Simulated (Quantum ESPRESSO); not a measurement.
# Counting the atoms in a cell of Li₃Sb

Li₃Sb, cubic, space group Fm3̄m (No. 225); a = 6.375 Å. This is the relaxed structure, by PBE with D3(BJ) dispersion in Quantum ESPRESSO.

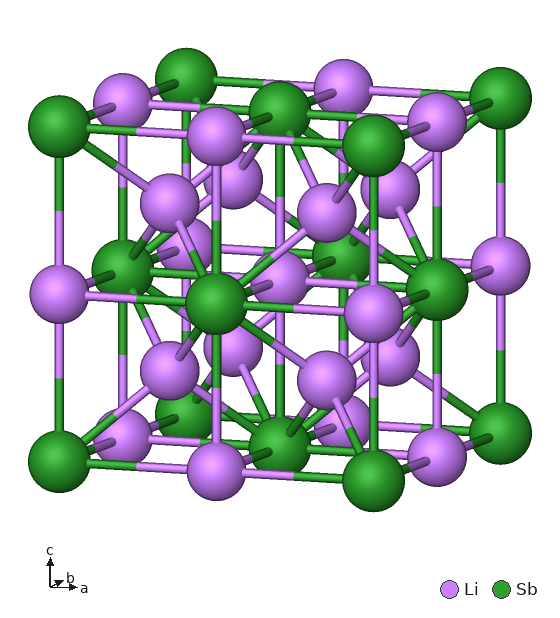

The picture shows more atoms than one cell owns: a corner is shared by eight cells, an edge by four and a face by two. That gives:

```
element        place  drawn  share of each  atoms
     Li   on an edge     12            1/4      3
     Li       inside      9              1      9
     Sb  at a corner      8            1/8      1
     Sb    on a face      6            1/2      3
```

So the cell holds 12 Li and 4 Sb, which is four formula units of Li₃Sb.

Its volume is 259.12 Å³ and the atoms in it weigh 570.32 u, so the density is 570.32 × 1.6605 / 259.12 = 3.65 g/cm³.

The run says nothing on whether this crystal structure is the stable one.

Measured cost: 40 s on 4 MPI ranks of Arm Neoverse V1, shared host (Quantum ESPRESSO's pw.x, cell relaxation, PBE+D3(BJ), Li3Sb, 4 atoms, k-mesh 6×6×6, cutoff 612.3 eV).

[This study's Quantum ESPRESSO runs used version 7.5.]
